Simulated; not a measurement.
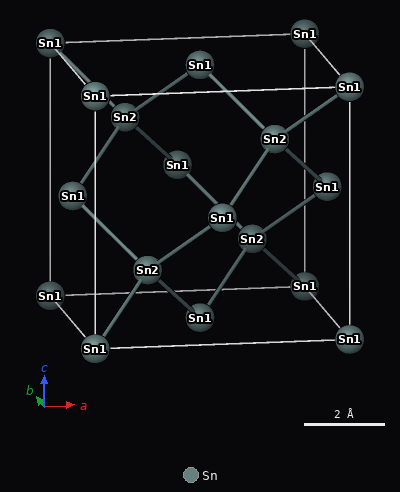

Figure 1. The input geometry (ball-and-stick view of the cell 4 times as large as that of the calculation, set on its symmetry axes, seen slightly off an axis; atoms are numbered from 1 in the order of the input).

**Sn: field-gradient calculation**

- system: Sn (2 atoms in the cell)
- method: DFT, PBE, plane waves, PAW, no spin polarisation

The structure derives from an entry of the Crystallography Open Database. Figures and captions count atoms from 1; the log counts them from 0 in places.

### Input
```yaml
crystal:
  lattice:
    - [0.0, 3.2333428, 3.2333428]
    - [3.2333428, 0.0, 3.2333428]
    - [3.2333428, 3.2333428, 0.0]
  atoms:
    - { symbol: Sn, position: [0.0, 0.0, 0.0] }
    - { symbol: Sn, position: [0.25, 0.25, 0.25] }
kpoints:
  mp_grid: { grid: [9, 9, 9] }
scf:
  occupations: { method: fermi_dirac, width: 0.05 }
  eigensolver: { kind: davidson }
  mixing: { preconditioner: ldos }
hamiltonian:
  xc: pbe
  pseudopotentials: { kind: paw }
output:
  forces: true
  stress: true
  populations: true
  efg: { quadrupole_moments_barn: { Sn: -0.132 }, contact_densities: true }
```

Hardware: 1 thread of Arm Neoverse V2, 112 GiB of memory available, shared host.

Launch command:
```bash
dft run input.yaml --threads 1 --pin off --max-ram 3072MiB --backend cpu --events-out ev --progress --plain --runs-dir out
```

### The program's output
```
Sn: output.efg is read without spin–orbit coupling, which moves field gradients at and beside such atoms by some per cent and up to a factor of two; PAW files take it under magnetization.noncollinear and magnetization.spin_orbit
Engine: dft, aarch64-unknown-linux-gnu
Pseudopotentials: kind: paw
Pseudopotential: Sn, paw, valence charge 14, recommended cutoff 420 eV (normal), Sn.paw
Functional definition: PBE
  parameter kappa = 0.804
  parameter beta = 0.06672455060314922
  exchange = pbe_x(kappa = kappa, mu = beta*pi^2/3)
  correlation = pbe_c(beta = beta)
Crystal: 2 atoms, lattice volume = 67.606 Å³
Basis set: ecut = 420 eV, 1363 PW (Γ), exchange–correlation on 64×64×64 points (8 copies of the dense FFT grid, shifted against one another)
Bands: 18, of which v1, the nominal top of the filled ones, is band 14 counted from 1 (13 counted from 0)
Symmetry: 48 space group operations
Space group: Fd-3m (ITA 227), of the structure as read, at distance tolerance 4.1e-5 Å
k-points: 35 of 729
Non-local potential: Sn, projectors of the file, l = 0: 2, l = 1: 2, l = 2: 2, l = 3: 2
PAW form: soft (Blöchl's): semilocal exchange-correlation on the pseudo side does not see the compensation charge
PAW one-centre angular grid: Sn, 590 points (default); XC on 64 Gauss nodes
Initial density: superposition of atomic densities (neutral atoms: chi_scale 0, normalization atom), corrected by the library's trained network
Initial wavefunctions: pseudopotential atomic-orbital guess
Functional: x = pbe(κ = 0.804, μ = 0.2195149727645171), c = pbe(β = 0.06672455060314922)
SCF iter   1: F=—  HF=-12048.353884 eV  |F-HF|=—  |Δ(HF+E_count)|=         —  Δρ=5.40e-4  dr2=3.67e-4  ethr=1.77e-3  ⟨swp⟩=8.8  Hψ=2818  notcnv=0
iter 2 solved again at ethr=8.04e-8 eV; its pass at ethr=1.31e-6 eV (dr2=2.25e-5 eV) is discarded
SCF iter   2: F=—  HF=-12048.355184 eV  |F-HF|=—  |Δ(HF+E_count)|=   1.30e-3  Δρ=1.78e-4  dr2=2.20e-5  ethr=8.04e-8  ⟨swp⟩=2.7  Hψ=3665  notcnv=0
SCF iter   3: F=—  HF=-12048.355192 eV  |F-HF|=—  |Δ(HF+E_count)|=   8.01e-6  Δρ=1.15e-4  dr2=7.93e-6  ethr=7.87e-8  ⟨swp⟩=4.1  Hψ=1781  notcnv=0
SCF iter   4: F=—  HF=-12048.355190 eV  |F-HF|=—  |Δ(HF+E_count)|=   2.78e-6  Δρ=3.59e-5  dr2=1.27e-6  ethr=2.83e-8  ⟨swp⟩=3.0  Hψ=1509  notcnv=0
iter 5 did not close the SCF: its close was put off for the readings that it lacked (scf_convergence_deferred on its scf_iter line)
SCF iter   5: F=-12048.355189 eV  HF=-12048.355189 eV  |F-HF|=3.44e-8  |Δ(HF+E_count)|=   4.06e-7  Δρ=9.09e-6  dr2=4.76e-8  ethr=4.55e-9  ⟨swp⟩=4.0  Hψ=1589  notcnv=0
SCF iter   6: F=-12048.355189 eV  HF=-12048.355189 eV  |F-HF|=4.00e-11  |Δ(HF+E_count)|=   2.04e-9  Δρ=1.47e-6  dr2=5.82e-10  ethr=1.70e-10  ⟨swp⟩=4.0  Hψ=1846  notcnv=0
SCF 1 converged in 6 iterations: F = -12048.355189 eV  dr2 = 5.82e-10
  Residual-converged pass: ⟨swp⟩=2.8  Hψ=1218  notcnv=0  max |occ|·‖R‖ = 6.5e-6 eV (tolerance 6.7e-6 eV)  dr2=5.97e-10  dr2_onsite=2.32e-10  max |Δocc| = 5.9e-11
  greatest PAW one-centre occupation: 0.990 electrons in one spin orbital (limit 2), on the Sn atom at site 1 (counted from 0), in its partial waves of l = 2
SCF converged after 6 iterations
Free energy (F): -12048.355189 eV
Harris-Foulkes:  -12048.355189 eV  (|F-HF|=4.00e-11)
Internal energy: -12048.353595 eV  (E = F + TS)
E sigma→0 (E₀):  -12048.354392 eV
Entropy (-TS):   -0.001594 eV (-0.797 meV/atom)
Fermi energy:    7.962498 eV
--- Per-component energies (eV) ---
  E_band       = -244.717736
  E_kinetic    = 375.316750
  E_local      = -2288.233244  (includes V_loc(G=0)·N_el)
  E_nonlocal   = -63.825912
  E_hartree    = 1319.822373
  E_xc         = -764.309311
  E_vxc        = -191.378225  (∫ρ·V_xc dr)
  E_paw        = -8276.101573  (= ΣΔE_a)
  E_vpaw       = -716.242453  (= ΣTr[D̂ρ^β])
  E_aug_tail   = -0.000001  (compensation charges beyond the density's cutoff)
  E_ewald      = -2351.022677
  E_smearing   = -0.001594  (= −TS)
  E_closure    = -0.000000  (closes the sum)
  Σ components = -12048.355189   (vs F -12048.355189, Δ=0.00e0)
--- Forces (eV/Å), atoms counted from 1 ---
  atom   1  Sn    -0.00000000    -0.00000000     0.00000000
  atom   2  Sn    -0.00000000     0.00000000     0.00000000
  max |Σ_I F_I| component: 6.48e-17 eV/Å
--- Stress (GPa, compression-positive) ---
        3.800017      -0.000000       0.000000
       -0.000000       3.800017       0.000000
       -0.000000      -0.000000       3.800017
  P = ⅓ Tr σ = 3.8000 GPa (38.000 kbar)
--- PAW observables at the nuclei: V_zz in 10²¹ V/m², potentials from the cell's mean, atoms counted from 1 ---
  atom   1  Sn V_zz =    +0.000000   η = 0.0000   by run symmetry: forbidden   C_q = -0.0000 MHz
            electrostatic potential = -8171.157386 V   contact ρ = 1236370.158519 e/Å³
  atom   2  Sn V_zz =    +0.000000   η = 0.0000   by run symmetry: forbidden   C_q = -0.0000 MHz
            electrostatic potential = -8171.157386 V   contact ρ = 1236370.158519 e/Å³
--- Band table (eV; the first three rows and the last of 35) ---
  k-point 0: bands = ["-13.7413", "-13.7413", "-13.7413", "-13.6803", "-13.6803", "-13.3617", "-13.3617", "-13.3617", "-13.3518", "-13.3518", "-2.7100", "7.4062", "8.0521", "8.0521", "8.0521", "10.1279", "10.1279", "10.1279"]
  k-point 1: bands = ["-13.7506", "-13.7506", "-13.7382", "-13.6673", "-13.6673", "-13.3813", "-13.3813", "-13.3656", "-13.3344", "-13.3344", "-2.5891", "6.0341", "7.8144", "7.8144", "8.5893", "10.4326", "10.4326", "10.6901"]
  k-point 2: bands = ["-13.7648", "-13.7648", "-13.7303", "-13.6445", "-13.6445", "-13.4024", "-13.4024", "-13.3757", "-13.3183", "-13.3183", "-2.2363", "4.3311", "7.3884", "7.3884", "8.4228", "10.9424", "10.9424", "12.1217"]
  k-point 34: bands = ["-13.8137", "-13.8073", "-13.6246", "-13.5699", "-13.5472", "-13.5014", "-13.4981", "-13.4547", "-13.2698", "-13.2636", "0.0230", "0.9444", "4.7179", "5.2049", "11.0541", "11.1426", "11.7831", "13.0532"]
--- Löwdin populations: 2 sites ---
  site symbol       q [e]
     0     Sn     13.9744
     1     Sn     13.9744
  spilling = 0.001825 (of n_electrons = 28.000000)
```

### Key numbers

| quantity | value |
| --- | --- |
| outcome | converged |
| space group (tolerance 0.01 Å) | Fd-3m (227) |
| electrons treated | 28 |
| free energy | −12048.3552 eV |
| Fermi energy | 7.962 eV |
| pressure | 3.80 GPa |
| field gradient V_zz (10²¹ V/m²) | zero at all sites |
| largest force (length of the vector) | under 0.001 eV/Å |
| wall time | 4.2 s |
| peak memory | 0.36 GiB |

### Remarks

Settings chosen away from the usual ones: scf.eigensolver.kind = "davidson", scf.mixing.preconditioner = "ldos". The program warns: the field gradients leave out spin–orbit coupling.
